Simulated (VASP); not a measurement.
# Sc: density of states

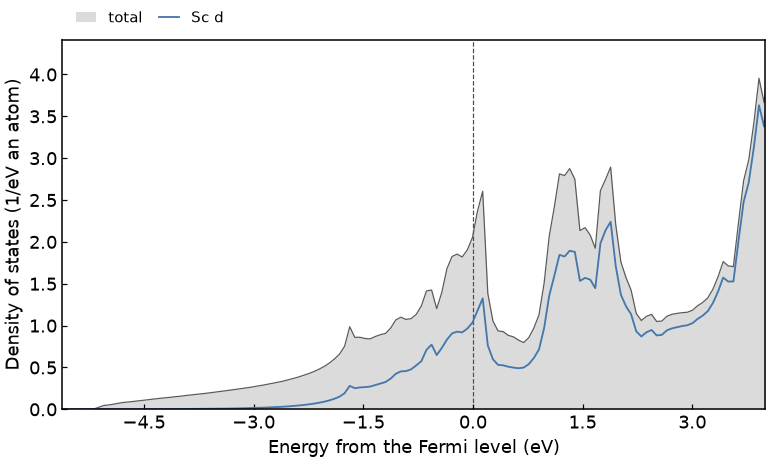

Sc (space group P6₃/mmc, No. 194); a = 3.277 Å and c = 5.088 Å. Computed with PBEsol in VASP (14 × 14 × 8 k-points). The cell was relaxed with PBEsol. Zero is the Fermi level.

The density of states at the Fermi level is 2.1 per eV and atom. Free of electron–phonon enhancement, the electronic heat capacity that goes with it has γ = 4.9 mJ/(mol K²). The filled states reach without a break from zero down to about −5.1 eV and hold 3 electrons an atom; taken together they are mainly Sc d (about 35 %). The run's other 8 electrons an atom lie deeper. Shares are parts of the total, and like the curves by orbital they count only what lies inside spheres round the atoms.

Cost of the run (VASP, SCF and DOS, PBEsol, Sc, 2 atoms, k-mesh 14×14×8, cutoff 400 eV): 17 s of wall time on 2 MPI ranks of Intel Xeon 6975P-C (Granite Rapids), shared host.
